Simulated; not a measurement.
# Ca₂Sn seen along its three axes

Ca₂Sn in the orthorhombic space group Pnma, with a = 7.833 Å, b = 5.113 Å and c = 9.605 Å. The picture shows the structure after relaxing cell and atoms with PBE.

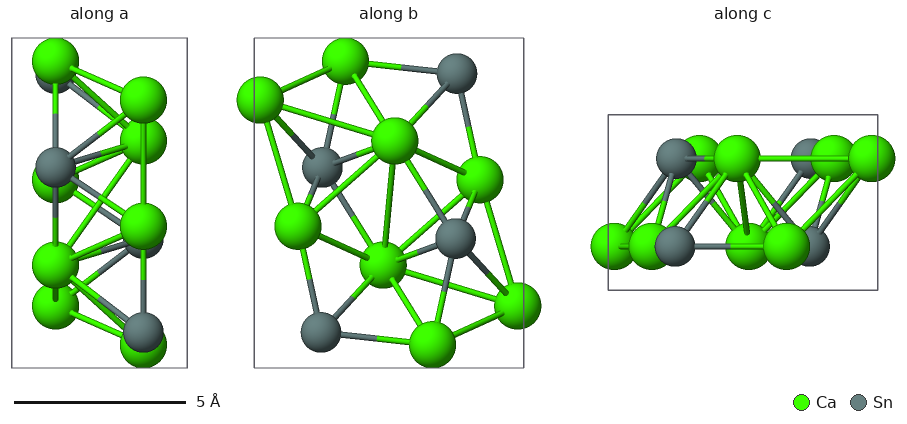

All three outlines are rectangles: b and c (5.11 by 9.60 Å) down a, a and c (7.83 by 9.60 Å) down b and a and b (7.83 by 5.11 Å) down c.

Whether Ca₂Sn takes this structure at room conditions isn't tested here.

Cost of the run (cell relaxation, PBE, Ca2Sn, 12 atoms, k-mesh 4×6×4, cutoff 420 eV): 2 min of wall time on 4 threads of Arm Neoverse V2, shared host.
